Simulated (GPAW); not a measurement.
# Si K edge of SiS2 (I-42d): cell size and cost

How large a supercell does the Si K edge of SiS2 (I-42d) need, and what does it cost? The absorber has 4 S at 2.13 Å (distorted tetrahedral, site symmetry -4).

The runs were made apart and are set side by side; the one with the holes farthest apart serves as the reference. All curves get a further Gaussian of 1.5 eV full width, so that line shapes and meshes matter less.

## 1. Cost and result by level

| run | hole distance (Å) | k mesh | core time | raw zero (eV) | zero less the added terms (eV) | r.m.s. from the reference after the best shift (%) |
| --- | --- | --- | --- | --- | --- | --- |
| GPAW LDA, 6 atoms | 5.4 | 5×5×5 | 2.7 min | 1845.9 | 1831.0 | 4 |
| GPAW LDA, 24 atoms | 7.7 | 2×2×2 | 34 min | 1846.1 | 1831.2 | - |

Times are from shared hosts. The zero: total-energy differences plus the lowest empty eigenvalue of the charged cell, less 14.9 eV, the free-atom term for the hole's spin; LDA puts this hole about 8 eV below PBE, itself good to a few eV.

```csv
E (eV),"GPAW LDA, 6 atoms","GPAW LDA, 24 atoms"
-2.0,0.00,0.00
-0.5,0.18,0.37
1.0,2.17,2.86
2.5,2.24,1.68
4.0,1.13,0.99
5.5,0.69,0.58
7.0,0.60,0.64
8.5,0.76,0.77
10.0,0.82,0.81
11.5,0.82,0.85
13.0,0.80,0.74
14.5,0.75,0.73
16.0,0.74,0.75
17.5,0.74,0.74
19.0,0.74,0.74
20.5,0.76,0.73
22.0,0.73,0.68
23.5,0.67,0.65
25.0,0.63,0.64
26.5,0.60,0.60
28.0,0.56,0.54
29.5,0.55,0.53
```

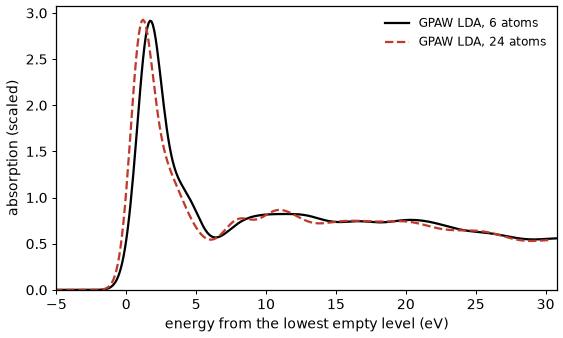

The spectra after the common broadening.

## 2. Reading

The smallest cell differs from the reference by 4 % r.m.s. after a shift of 0.4 eV at 0.079 of its cost, so it already gives the shape. Its highest intensity below 16 eV lies at 1.7 eV against 1.2 eV. Whether the reference itself is converged wasn't tested.

 Lifetime broadening is put in by hand, and intensities beyond about 20 eV depend on it. Meshes are coarse enough for small ripples in SiS2 (I-42d) and SiS2 (I-42d). Some cells keep the holes under 6.5 Å apart, so shapes are probably not fully converged. The structures are entries of the Crystallography Open Database, used as given.

Measured cost of this study's runs, whether or not they are used above (GPAW, LDA, SiS2), on shared hosts:

| run | atoms | k-mesh | cutoff | spectrum's k-mesh | empty bands | core hole | hardware | wall time |
| --- | --- | --- | --- | --- | --- | --- | --- | --- |
| SCF | 6 | 7×7×7 | 430 eV | – | – | – | 4 MPI ranks of Arm Neoverse V1 | 19 s |
| SCF | 24 | 2×2×2 | 430 eV | – | – | – | 4 MPI ranks of Arm Neoverse V1 | 63 s |
| core-level spectrum | 24 | 2×2×2 | 430 eV | 2×2×2 | 306 | FCH | 4 MPI ranks of Arm Neoverse V1 | 8.5 min |
| SCF | 6 | 5×5×5 | 500 eV | – | – | – | 4 MPI ranks of Arm Neoverse V2 | 9.9 s |
| SCF | 6 | 4×4×4 | 500 eV | – | – | – | 4 MPI ranks of Arm Neoverse V2 | 7.3 s |
| core-level spectrum | 6 | 4×4×4 | 500 eV | 5×5×5 | 79 | FCH | 4 MPI ranks of Arm Neoverse V2 | 40 s |

[Logs are printed without paths, hosts, clocks, repeated set-up lines and the standing remarks that a program may print on its own settings, such as how far it seeks lower states.]

[Hosts, paths, dates, database ids (printed as entryN), source tags and the programs' standing remarks are cut or masked in the printed files.]
